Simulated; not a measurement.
# LaNi2Ge2 (I4/mmm): from the cell to its phonons

How does LaNi2Ge2 (I4/mmm) vibrate, and is this structure a minimum?

Calculated with an electronic-structure code; DFT PBEsol, scalar-relativistic, plane waves, PAW.

## 1. The starting structure

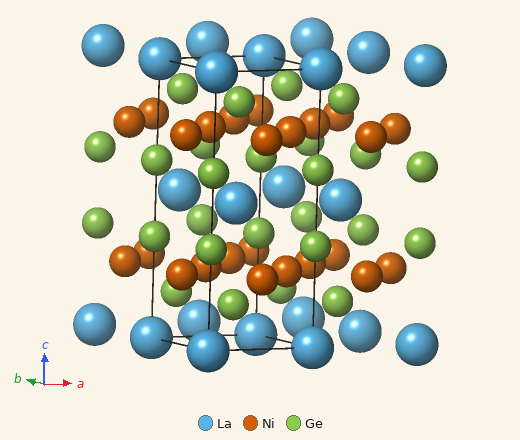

The cell as given, slightly off an axis (lanthanum blue, nickel orange, germanium green). 2×2×1 cells are drawn. This picture shows the conventional cell, with its axes. Some periodic images of atoms are drawn too.

## 2. Bringing the structure to rest

Harmonic phonons are second derivatives at a point where the forces vanish, and they are wanted at zero stress, so atoms and cell are relaxed first.

input.yaml reads:

```yaml
crystal:
  lattice:
    - [-2.0921672571, 2.0921672571, 4.9407751216]
    - [2.0921672571, -2.0921672571, 4.9407751216]
    - [2.0921672571, 2.0921672571, -4.9407751216]
  atoms:
    - { symbol: La, position: [0.0, 0.0, 0.0] }
    - { symbol: Ni, position: [0.25, 0.75, 0.5] }
    - { symbol: Ni, position: [0.75, 0.25, 0.5] }
    - { symbol: Ge, position: [0.63660588, 0.63660588, 0.0] }
    - { symbol: Ge, position: [0.36339412, 0.36339412, 0.0] }
kpoints:
  mp_grid: { grid: [12, 12, 12] }
hamiltonian:
  xc: pbesol
scf:
  occupations: { method: gaussian, width: 0.1 }
output:
  forces: true
  stress: true
  eigenvalues: true
relax:
  adjacent_minimum: "off"
  f_tol: 0.005
  max_steps: 80
  cell: { stress_tol: 0.05 }
```

The run is started by

```
$ dft run input.yaml --threads 16 --pin off --max-ram 61440MiB --backend cuda --events-out ev --progress --plain --runs-dir out
```

Numbers of over 12 decimals in the logs are rounded to 6 here.

Output:

```text
Engine: dft, aarch64-unknown-linux-gnu
Pseudopotentials: kind: paw
Pseudopotential: La, paw, valence charge 11, recommended cutoff 420 eV (normal), La.paw
Pseudopotential: Ni, paw, valence charge 18, recommended cutoff 420 eV (normal), Ni.paw
Pseudopotential: Ge, paw, valence charge 14, recommended cutoff 420 eV (normal), Ge.paw
Functional definition: PBEsol
  exchange = pbesol_x
  correlation = pbesol_c
device memory: the entry about to start is reckoned to put 11.4 GiB on a device that reports 182.5 GiB free
GPU FFT provider: cuFFT
GPU libraries: cuBLAS 13.8.1, cuFFT 12.4.0, cuSOLVER 12.3.2
GPU matrix products: emulated (plane waves: as basis.precision tells), large ones in fixed point in workspaces of 1.00 GiB
Crystal: 5 atoms, lattice volume = 86.506 Å³
Basis set: ecut = 420 eV, 1661 PW (Γ), exchange–correlation on 80×80×80 points (8 copies of the dense FFT grid, shifted against one another)
Bands: 45, of which v1, the nominal top of the filled ones, is band 38 counted from 1 (37 counted from 0)
Symmetry: 16 space group operations
Space group: I4/mmm (ITA 139), of the structure as read, at distance tolerance 4.4e-5 Å
k-points: 163 of 1728
Non-local potential: La, projectors of the file, l = 0: 3, l = 1: 2, l = 2: 2, l = 3: 3
Non-local potential: Ni, projectors of the file, l = 0: 3, l = 1: 2, l = 2: 3, l = 3: 1
Non-local potential: Ge, projectors of the file, l = 0: 2, l = 1: 2, l = 2: 3, l = 3: 1
PAW form: soft (Blöchl's): semilocal exchange-correlation on the pseudo side does not see the compensation charge
PAW frozen core: La, regenerated for the run's functional, and the local potential with it (the file was generated under x = pbe(κ = 0.804, μ = 0.219515), c = pbe(β = 0.066725))
PAW frozen core: Ni, regenerated for the run's functional, and the local potential with it (the file was generated under x = pbe(κ = 0.804, μ = 0.219515), c = pbe(β = 0.066725))
PAW frozen core: Ge, regenerated for the run's functional, and the local potential with it (the file was generated under x = pbe(κ = 0.804, μ = 0.219515), c = pbe(β = 0.066725))
PAW one-centre angular grid: La, 590 points (default); XC on 64 Gauss nodes
PAW one-centre angular grid: Ni, 590 points (default); XC on 64 Gauss nodes
PAW one-centre angular grid: Ge, 590 points (default); XC on 64 Gauss nodes
Initial density: superposition of atomic densities (neutral atoms: chi_scale 0, normalization atom), corrected by the library's trained network
Initial wavefunctions: pseudopotential atomic-orbital guess
GPU buffer pool allocated for 64000 grid points (all kernels)
GPU transforms: local potential and band sums: pruned to the plane-wave sphere, on 40×40×40
Functional: x = pbesol(κ = 0.804, μ = 0.123457), c = pbesol(β = 0.046)
SCF iter   1: F=—  HF=-26281.862316 eV  |F-HF|=—  |Δ(HF+E_count)|=         —  Δρ=1.44e-2  dr2=1.12e-1  ethr=1.77e-3  ⟨swp⟩=5.0  Hψ=27811  notcnv=0
preconditioner: auto → Kerker (q_TF=auto, 2.664 Å⁻¹)  [metal: Δε(μ)=0.004 eV  Ē_g=13.742 eV  σ=0.100 eV  W_gap=0.02  n_scr=32 (ndim 8)  ℏωp=30.1 eV  f_vac=0.000  D(μ)=4.48/eV (n_scr^D=36)]
SCF iter   2: F=—  HF=-26281.849470 eV  |F-HF|=—  |Δ(HF+E_count)|=   1.28e-2  Δρ=2.15e-3  dr2=2.68e-3  ethr=1.49e-4  ⟨swp⟩=2.0  Hψ=14105  notcnv=0  defer=13
SCF iter   3: F=—  HF=-26281.849328 eV  |F-HF|=—  |Δ(HF+E_count)|=   1.42e-4  Δρ=9.68e-4  dr2=6.27e-4  ethr=3.57e-6  ⟨swp⟩=1.9  Hψ=8151  notcnv=0  defer=13
SCF iter   4: F=—  HF=-26281.849366 eV  |F-HF|=—  |Δ(HF+E_count)|=   3.79e-5  Δρ=2.44e-4  dr2=5.34e-5  ethr=8.36e-7  ⟨swp⟩=2.0  Hψ=12051  notcnv=0  defer=13
SCF iter   5: F=—  HF=-26281.849195 eV  |F-HF|=—  |Δ(HF+E_count)|=   1.71e-4  Δρ=1.68e-4  dr2=2.51e-5  ethr=7.12e-8  ⟨swp⟩=2.0  Hψ=12389  notcnv=0  defer=13
SCF iter   6: F=—  HF=-26281.849190 eV  |F-HF|=—  |Δ(HF+E_count)|=   4.86e-6  Δρ=5.59e-5  dr2=2.06e-6  ethr=3.35e-8  ⟨swp⟩=2.0  Hψ=11998  notcnv=0  defer=13
SCF iter   7: F=—  HF=-26281.849190 eV  |F-HF|=—  |Δ(HF+E_count)|=   1.67e-7  Δρ=1.09e-5  dr2=1.81e-7  ethr=2.74e-9  ⟨swp⟩=2.4  Hψ=12500  notcnv=0  defer=13
SCF iter   8: F=-26281.849190 eV  HF=-26281.849190 eV  |F-HF|=1.37e-8  |Δ(HF+E_count)|=   2.64e-8  Δρ=3.04e-6  dr2=1.55e-8  ethr=1.33e-10  ⟨swp⟩=8.4  Hψ=33430  notcnv=0
SCF 1 converged in 8 iterations: F = -26281.849190 eV  dr2 = 1.55e-8
  greatest PAW one-centre occupation: 1.001 electrons in one spin orbital (limit 2), on the Ni atom at site 1 (counted from 0), in its partial waves of l = 1
relax step   1: F+E_penalty+E_count = -26281.84919012 eV  Δ(F+E_penalty+E_count) = +0.000e0 eV  max|allowed force component| = 6.049e-2 eV/Å  Δτ_max = 0.0000 Å  P = -2.594 GPa  Ω = 86.506 Å³  (8 SCF iters, dr2 threshold 1.00e-7 eV, accepted)
device memory: the entry about to start is reckoned to put 11.1 GiB (of the 11.4 GiB reckoned in all, the device holds 0.3 GiB already) on a device that reports 182.2 GiB free
GPU FFT provider: cuFFT
GPU libraries: cuBLAS 13.8.1, cuFFT 12.4.0, cuSOLVER 12.3.2
GPU matrix products: emulated (plane waves: as basis.precision tells), large ones in fixed point in workspaces of 1.00 GiB
Crystal: 5 atoms, lattice volume = 83.998 Å³
Basis set: ecut = 420 eV, 1653 PW (Γ), exchange–correlation on 80×80×80 points (8 copies of the dense FFT grid, shifted against one another)
Initial density: handed on by an earlier stage of this run
Initial wavefunctions: those handed on with the density
GPU buffer pool allocated for 64000 grid points (all kernels)
GPU transforms: local potential and band sums: pruned to the plane-wave sphere, on 40×40×40
iter 1 solved again at ethr=2.78e-5 eV; its pass at ethr=3.10e-3 eV (dr2=2.09e-2 eV) is discarded
SCF iter   1: F=—  HF=-26281.868897 eV  |F-HF|=—  |Δ(HF+E_count)|=         —  Δρ=5.02e-3  dr2=2.08e-2  ethr=2.78e-5  ⟨swp⟩=1.9  Hψ=39632  notcnv=0
preconditioner: auto → Kerker (q_TF=auto, 2.677 Å⁻¹)  [metal: Δε(μ)=0.017 eV  Ē_g=13.832 eV  σ=0.100 eV  W_gap=0.09  n_scr=32 (ndim 8)  ℏωp=30.6 eV  f_vac=0.000  D(μ)=4.39/eV (n_scr^D=36)]
SCF iter   2: F=—  HF=-26281.867297 eV  |F-HF|=—  |Δ(HF+E_count)|=   1.60e-3  Δρ=1.38e-3  dr2=2.49e-3  ethr=2.78e-5  ⟨swp⟩=1.6  Hψ=7556  notcnv=0
SCF iter   3: F=—  HF=-26281.867074 eV  |F-HF|=—  |Δ(HF+E_count)|=   2.22e-4  Δρ=5.02e-4  dr2=4.50e-4  ethr=3.32e-6  ⟨swp⟩=2.0  Hψ=9749  notcnv=0
SCF iter   4: F=—  HF=-26281.866852 eV  |F-HF|=—  |Δ(HF+E_count)|=   2.23e-4  Δρ=1.91e-4  dr2=3.07e-5  ethr=6.01e-7  ⟨swp⟩=2.0  Hψ=12010  notcnv=0
SCF iter   5: F=—  HF=-26281.866846 eV  |F-HF|=—  |Δ(HF+E_count)|=   5.68e-6  Δρ=7.04e-5  dr2=3.91e-6  ethr=4.09e-8  ⟨swp⟩=2.0  Hψ=12213  notcnv=0
[...]
GPU matrix products: emulated (plane waves: as basis.precision tells), large ones in fixed point in workspaces of 1.00 GiB
Crystal: 5 atoms, lattice volume = 84.485 Å³
GPU buffer pool allocated for 64000 grid points (all kernels)
GPU transforms: local potential and band sums: pruned to the plane-wave sphere, on 40×40×40
iter 1 solved again at ethr=9.32e-7 eV; its pass at ethr=3.10e-3 eV (dr2=6.99e-4 eV) is discarded
SCF iter   1: F=—  HF=-26281.867722 eV  |F-HF|=—  |Δ(HF+E_count)|=         —  Δρ=9.35e-4  dr2=7.33e-4  ethr=9.32e-7  ⟨swp⟩=2.0  Hψ=33587  notcnv=0
preconditioner: auto → Kerker (q_TF=auto, 2.675 Å⁻¹)  [metal: Δε(μ)=0.001 eV  Ē_g=13.869 eV  σ=0.100 eV  W_gap=0.01  n_scr=32 (ndim 8)  ℏωp=30.5 eV  f_vac=0.000  D(μ)=4.34/eV (n_scr^D=36)]
SCF iter   2: F=—  HF=-26281.867867 eV  |F-HF|=—  |Δ(HF+E_count)|=   1.45e-4  Δρ=2.93e-4  dr2=1.03e-4  ethr=9.32e-7  ⟨swp⟩=1.6  Hψ=7559  notcnv=0
SCF iter   3: F=—  HF=-26281.867851 eV  |F-HF|=—  |Δ(HF+E_count)|=   1.62e-5  Δρ=9.48e-5  dr2=1.47e-5  ethr=1.37e-7  ⟨swp⟩=2.0  Hψ=8841  notcnv=0
SCF iter   4: F=—  HF=-26281.867849 eV  |F-HF|=—  |Δ(HF+E_count)|=   2.06e-6  Δρ=3.07e-5  dr2=8.28e-7  ethr=1.96e-8  ⟨swp⟩=2.0  Hψ=12797  notcnv=0
iter 5 did not close the SCF: its close was put off for the readings that it lacked (scf_convergence_deferred on its scf_iter line)
SCF iter   5: F=-26281.867848 eV  HF=-26281.867848 eV  |F-HF|=2.13e-7  |Δ(HF+E_count)|=   1.84e-7  Δρ=1.00e-5  dr2=9.10e-8  ethr=1.10e-9  ⟨swp⟩=2.0  Hψ=12226  notcnv=0
SCF iter   6: F=-26281.867848 eV  HF=-26281.867848 eV  |F-HF|=1.76e-8  |Δ(HF+E_count)|=   7.14e-8  Δρ=5.20e-6  dr2=3.26e-8  ethr=1.21e-10  ⟨swp⟩=3.7  Hψ=30957  notcnv=0
SCF 3 converged in 6 iterations: F = -26281.867848 eV  dr2 = 3.26e-8
  greatest PAW one-centre occupation: 1.001 electrons in one spin orbital (limit 2), on the Ni atom at site 2 (counted from 0), in its partial waves of l = 1
relax step   3: F+E_penalty+E_count = -26281.86784839 eV  Δ(F+E_penalty+E_count) = -1.006e-3 eV  max|allowed force component| = 1.360e-2 eV/Å  Δτ_max = 0.0060 Å  P = -0.089 GPa  Ω = 84.485 Å³  energy of the carried Pulay correction = +3.797e-4 eV  (6 SCF iters, dr2 threshold 5.00e-7 eV, accepted)
[...]
relax step   4: F+E_penalty+E_count = -26281.86787610 eV  Δ(F+E_penalty+E_count) = -2.772e-5 eV  max|allowed force component| = 8.704e-3 eV/Å  Δτ_max = 0.0003 Å  P = -0.038 GPa  Ω = 84.456 Å³  energy of the carried Pulay correction = +3.853e-4 eV  (6 SCF iters, dr2 threshold 3.03e-8 eV, accepted)
[...]
relax step   5: F+E_penalty+E_count = -26281.86788891 eV  Δ(F+E_penalty+E_count) = -1.280e-5 eV  max|allowed force component| = 9.492e-4 eV/Å  Δτ_max = 0.0008 Å  P = +0.002 GPa  Ω = 84.439 Å³  energy of the carried Pulay correction = +3.884e-4 eV  (6 SCF iters, dr2 threshold 6.42e-9 eV, accepted)
device memory: the entry about to start is reckoned to put 11.4 GiB on a device that reports 182.5 GiB free
GPU FFT provider: cuFFT
GPU libraries: cuBLAS 13.8.1, cuFFT 12.4.0, cuSOLVER 12.3.2
GPU matrix products: emulated (plane waves: as basis.precision tells), large ones in fixed point in workspaces of 1.00 GiB
Initial wavefunctions: pseudopotential atomic-orbital guess (no wavefunctions were taken with the density)
GPU buffer pool allocated for 64000 grid points (all kernels)
GPU transforms: local potential and band sums: pruned to the plane-wave sphere, on 40×40×40
iter 1 solved again at ethr=3.08e-8 eV; its pass at ethr=3.10e-3 eV (dr2=2.31e-5 eV) is discarded
SCF iter   1: F=—  HF=-26281.867281 eV  |F-HF|=—  |Δ(HF+E_count)|=         —  Δρ=2.18e-5  dr2=5.54e-8  ethr=3.08e-8  ⟨swp⟩=4.1  Hψ=50805  notcnv=0
SCF iter   2: F=—  HF=-26281.867493 eV  |F-HF|=—  |Δ(HF+E_count)|=   2.12e-4  Δρ=1.66e-5  dr2=1.35e-7  ethr=7.39e-11  ⟨swp⟩=3.0  Hψ=14734  notcnv=0
SCF iter   3: F=—  HF=-26281.867493 eV  |F-HF|=—  |Δ(HF+E_count)|=   1.18e-9  Δρ=6.55e-6  dr2=1.87e-8  ethr=7.39e-11  ⟨swp⟩=2.1  Hψ=9843  notcnv=0
SCF iter   4: F=—  HF=-26281.867493 eV  |F-HF|=—  |Δ(HF+E_count)|=   3.12e-9  Δρ=2.10e-6  dr2=2.75e-9  ethr=2.49e-11  ⟨swp⟩=2.0  Hψ=10197  notcnv=0
SCF iter   5: F=—  HF=-26281.867493 eV  |F-HF|=—  |Δ(HF+E_count)|=   1.03e-9  Δρ=7.43e-7  dr2=2.48e-10  ethr=3.67e-12  ⟨swp⟩=2.0  Hψ=12204  notcnv=0
SCF iter   6: F=-26281.867493 eV  HF=-26281.867493 eV  |F-HF|=3.64e-12  |Δ(HF+E_count)|=  2.51e-10  Δρ=9.18e-8  dr2=4.95e-12  ethr=1.00e-12  ⟨swp⟩=4.6  Hψ=37145  notcnv=0
SCF 6 converged in 6 iterations: F = -26281.867493 eV  dr2 = 4.95e-12
relax step   6: F+E_penalty+E_count = -26281.86749271 eV  Δ(F+E_penalty+E_count) = +3.962e-4 eV  max|allowed force component| = 9.895e-4 eV/Å  Δτ_max = 0.0000 Å  P = +0.006 GPa  Ω = 84.439 Å³  stress off target by 1.29e-2 GPa  SCF on the basis re-selected at this cell (its energy is not comparable with the rows above)  (6 SCF iters)
basis re-selected at this cell: Δ(F+E_penalty+E_count) = +3.962e-4 eV, ΔP = +0.004 GPa vs the last step (what re-selecting the basis moved, of the pressure what is left beyond the Pulay correction that the steps carried, after the strain that the cell walked since its last selection, with what the two solves' SCF thresholds leave and, on support functions, any second-order correction that the steps lacked; it is no m [...]
SCF converged after 6 iterations
Free energy (F): -26281.867493 eV
Harris-Foulkes:  -26281.867493 eV  (|F-HF|=3.64e-12)
Internal energy: -26281.845715 eV  (E = F + TS)
E sigma→0 (E₀):  -26281.856604 eV
Entropy (-TS):   -0.021778 eV (-4.356 meV/atom)
Fermi energy:    14.240247 eV
--- Per-component energies (eV) ---
  E_band       = -834.726649
  E_kinetic    = 989.481252
  E_local      = -13989.883170  (includes V_loc(G=0)·N_el)
  E_nonlocal   = 2216.702486
  E_hartree    = 6100.062051
  E_xc         = -460.633606
  E_vxc        = -499.868486  (∫ρ·V_xc dr)
  E_paw        = -12483.702961  (= ΣΔE_a)
  E_vpaw       = -1751.284737  (= ΣTr[D̂ρ^β])
  E_aug_tail   = 0.001753  (compensation charges beyond the density's cutoff)
  E_ewald      = -8656.273479
  E_core_change = 2.399960  (= ΣΔE_core)
  E_smearing   = -0.021778  (= −TS)
  E_closure    = -0.000000  (closes the sum)
  Σ components = -26281.867493   (vs F -26281.867493, Δ=0.00e0)
--- Forces (eV/Å), atoms counted from 1 ---
  atom   1  La    -0.00000000     0.00000000     0.00000000
  atom   2  Ni     0.00000000     0.00000000     0.00000000
  atom   3  Ni     0.00000000    -0.00000000     0.00000000
  atom   4  Ge     0.00000000     0.00000000    -0.00098948
  atom   5  Ge    -0.00000000    -0.00000000     0.00098948
  max |Σ_I F_I| component: 1.39e-17 eV/Å
--- Stress (GPa, compression-positive) ---
        0.002295       0.000000       0.000000
        0.000000       0.002295       0.000000
       -0.000000      -0.000000       0.012868
  P = ⅓ Tr σ = 0.0058 GPa (0.058 kbar)
--- Band table (eV; the first three rows and the last of 163) ---
  k-point 0: bands = [... 34 lower, 12.9745, 13.0180, 13.4754, 13.8030, 15.6934, 15.6934, 16.2002, 16.8999, ... 3 higher]
  k-point 1: bands = [... 34 lower, 12.9521, 13.0052, 13.6024, 13.7986, 15.1874, 15.8740, 16.4150, 16.9002, ... 3 higher]
  k-point 2: bands = [... 34 lower, 12.9356, 13.2082, 13.7110, 13.8265, 14.5345, 16.2619, 16.7472, 16.8936, ... 3 higher]
  k-point 162: bands = [... 34 lower, 13.4817, 13.4817, 14.6383, 15.3277, 16.3025, 16.4537, 16.6829, 16.6829, ... 3 higher]
--- Relaxed structure (5 steps of the walk, 5 accepted, 1 SCFs on fresh bases) ---
  F+E_penalty+E_count = -26281.86749271 eV   max|allowed force component| = 9.895e-4 eV/Å   (the final SCF, on the basis selected at the relaxed cell)
  cell:  # Å, volume = 84.4393 Å³
    - [-2.074953, 2.074953, 4.903067]
    - [2.074953, -2.074953, 4.903067]
    - [2.074953, 2.074953, -4.903067]
  atoms:
    - { symbol: La, position: [2.8307720308739274e-19, 2.830772030873928e-19, 0] }
    - { symbol: Ni, position: [0.25, 0.75, 0.5] }
    - { symbol: Ni, position: [0.75, 0.25, 0.5] }
    - { symbol: Ge, position: [0.634798, 0.634798, 0] }
    - { symbol: Ge, position: [0.365202, 0.365202, 0] }
```

Wall time 6.2 s (1 × NVIDIA GB200 with 16 threads of Arm Neoverse V2, shared host); peak memory 1.1 GiB; 28 s of CPU time.

This run has no spin polarisation, although Ni can carry a moment.

The steps of the relaxation:

| step | energy less that of the first step (eV) | largest force component (eV/Å) | pressure (GPa) | volume (Å³) |
| --- | --- | --- | --- | --- |
| 1 | 0.0000 | 0.0605 | -2.59 | 86.51 |
| 2 | -0.0177 | 0.0531 | 0.54 | 84.00 |
| 3 | -0.0187 | 0.0136 | -0.09 | 84.48 |
| 4 | -0.0187 | 0.0087 | -0.04 | 84.46 |
| 5 | -0.0187 | 0.0009 | 0.00 | 84.44 |
| 6* | -0.0183 | 0.0010 | 0.01 | 84.44 |

Relaxation steps marked * repeat the geometry before them on a plane-wave basis chosen anew for their cell, so energy and pressure can jump there.

Forces are held to the 16 operations that the run works with; a distortion that breaks them can't arise in this run.

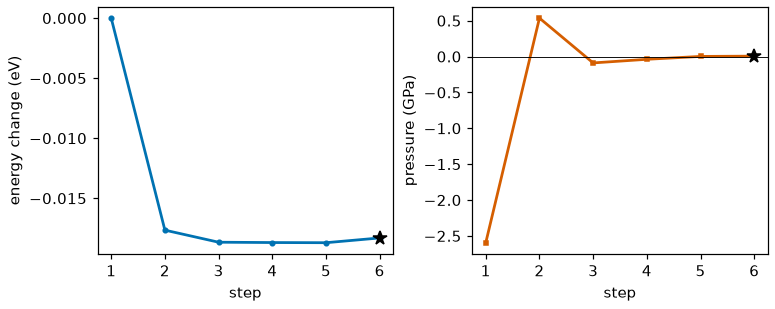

Energy and pressure along the relaxation. Stars mark steps on a basis chosen anew.

| conventional cell, symmetrised | before | after | change |
| --- | --- | --- | --- |
| a (Å) | 4.184 | 4.150 | -0.8 % |
| b (Å) | 4.184 | 4.150 | -0.8 % |
| c (Å) | 9.882 | 9.806 | -0.8 % |
| volume (Å³/atom) | 17.30 | 16.89 | -2.4 % |

The atoms that moved most (Å, as changes of fractional coordinates times the final cell):

| atom | dx | dy | dz | length |
| --- | --- | --- | --- | --- |
| Ge4 | 0.000 | 0.000 | -0.018 | 0.018 |
| Ge5 | 0.000 | 0.000 | 0.018 | 0.018 |

This step gave:

```yaml
pressure: 0.005820 GPa
volume_per_atom: 16.89 Å³
gap_on_the_k_mesh: 0 eV
```

In this step the volume went from 17.30 to 16.89 Å³/atom.

## 3. Relaxing to small forces for the phonons

Phonons need a cell at rest on their own settings, so the relaxation is repeated with tight tolerances on forces and stress, using the mesh and the filling of the phonon run that follows.

input.yaml reads:

```yaml
crystal:
  lattice:
    - [-2.0749531622, 2.0749531622, 4.903067324]
    - [2.0749531622, -2.0749531622, 4.903067324]
    - [2.0749531622, 2.0749531622, -4.903067324]
  atoms:
    - { symbol: La, position: [0.0, 0.0, 0.0] }
    - { symbol: Ni, position: [0.25, 0.75, 0.5] }
    - { symbol: Ni, position: [0.75, 0.25, 0.5] }
    - { symbol: Ge, position: [0.6347983317, 0.6347983317, 0.0] }
    - { symbol: Ge, position: [0.3652016683, 0.3652016683, 0.0] }
kpoints:
  mp_grid: { grid: [12, 12, 12] }
hamiltonian:
  xc: pbesol
scf:
  occupations: { method: methfessel_paxton, width: 0.15 }
output:
  forces: true
  stress: true
  eigenvalues: true
relax:
  adjacent_minimum: "off"
  f_tol: 0.001
  max_steps: 60
  cell: { stress_tol: 0.01 }
```

Output:

```text
[...]
GPU FFT provider: cuFFT
GPU libraries: cuBLAS 13.8.1, cuFFT 12.4.0, cuSOLVER 12.3.2
[...]
Crystal: 5 atoms, lattice volume = 84.439 Å³
Basis set: ecut = 420 eV, 1661 PW (Γ), exchange–correlation on 80×80×80 points (8 copies of the dense FFT grid, shifted against one another)
[...]
cell:  # Å, volume = 84.4384 Å³
    - [-2.075060, 2.075060, 4.902516]
    - [2.075060, -2.075060, 4.902516]
    - [2.075060, 2.075060, -4.902516]
  atoms:
    - { symbol: La, position: [0, 0, 0] }
    - { symbol: Ni, position: [0.25, 0.75, 0.5] }
    - { symbol: Ni, position: [0.75, 0.25, 0.5] }
    - { symbol: Ge, position: [0.634834, 0.634834, 0] }
    - { symbol: Ge, position: [0.365166, 0.365166, 0] }
[key lines of the parts left out:]
SCF converged after 6 iterations
Free energy (F): -26281.856870 eV
Fermi energy:    14.237571 eV
P = ⅓ Tr σ = 0.0036 GPa (0.036 kbar)
```

It took 5.1 s on 1 × NVIDIA GB200 with 16 threads; peak memory 1.1 GiB.

Little changed from the start: no atom moved by 0.005 Å and no cell edge by 0.1 %.

Numbers from this step:

```yaml
pressure: 0.003632 GPa
```

The largest force component left is 0.17 meV/Å and the pressure is 0.004 GPa, within the tolerances set. The cell now holds 16.89 Å³/atom.

(Continued in part 2 of 2.)

[Logs are printed without paths, hosts, clocks, repeated set-up lines and the standing remarks that a program may print on its own settings, such as how far it seeks lower states.]

[Hosts, paths, dates, database ids (printed as entryN), source tags and the programs' standing remarks are cut or masked in the printed files.]
